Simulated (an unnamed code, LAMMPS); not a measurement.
## Glassy 62P2O5-14Al2O3-24BaO (mol %) (160 atoms): a reference run and its variants

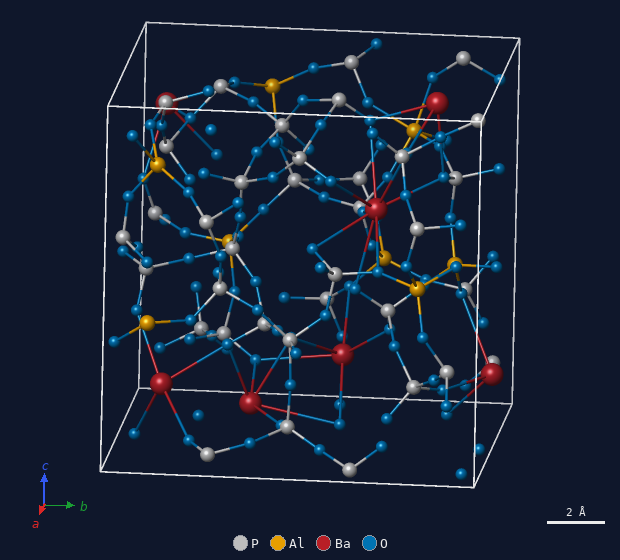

The cell (phosphorus light grey, aluminium orange, barium red, oxygen blue). Bonds to atoms that aren't drawn are left out. Some periodic images of atoms are drawn too.

Density of this cell: 2.89 g/cm³. The cell holds 160 atoms: 36 P, 8 Al, 7 Ba and 109 O. Its edges and angles: a = 13.235 Å, b = 13.235 Å, c = 13.235 Å, α = 90.0°, β = 90.0°, γ = 90.0°. 160 atoms (36 P, 8 Al, 7 Ba, 109 O) placed at random at 2.92 g/cm³, melted at 4000 K for 10 ps at fixed volume with the Morse and Coulomb pair potential with partial charges (Pedone, Malavasi, Menziani, Cormack and Segre, J. Phys. Chem. B 110, 11780 (2006)). Quenched from 4000 K to 300 K at 100 K/ps and fixed volume, held 10 ps at zero pressure.

Geometry: as built.

Reference run: Kohn-Sham DFT, PBE, PAW (set soft_2), plane waves (unnamed code), cutoff 420 eV, Γ point, fermi-dirac smearing of 0.05 eV.

- r.m.s. force component: 1.439 eV/Å
- pressure: 2.294 GPa
- gap (highest filled to lowest empty level): 0.6088 eV
- SCF cycles: 11
- time: 90 s on 8 threads of Arm Neoverse N1, shared host

Variants, in no order:
A. functional r2SCAN (500 eV)
B. cutoff 200 eV
C. k-mesh 2×2×2
D. functional revPBE

Q: Order the variants from the smallest to the largest r.m.s. change of the forces.

C, D, A, B.

| variant | Δ force, r.m.s. (meV/Å) | share of r.m.s. force (%) |
| --- | --- | --- |
| C. k-mesh 2×2×2 | 0.878 | 0.061 |
| D. functional revPBE | 54.3 | 3.78 |
| A. functional r2SCAN (500 eV) | 251 | 17.4 |
| B. cutoff 200 eV | 575 | 40.0 |

[Hosts, paths, dates, database ids (printed as entryN), source tags and the programs' standing remarks are cut or masked in the printed files.]
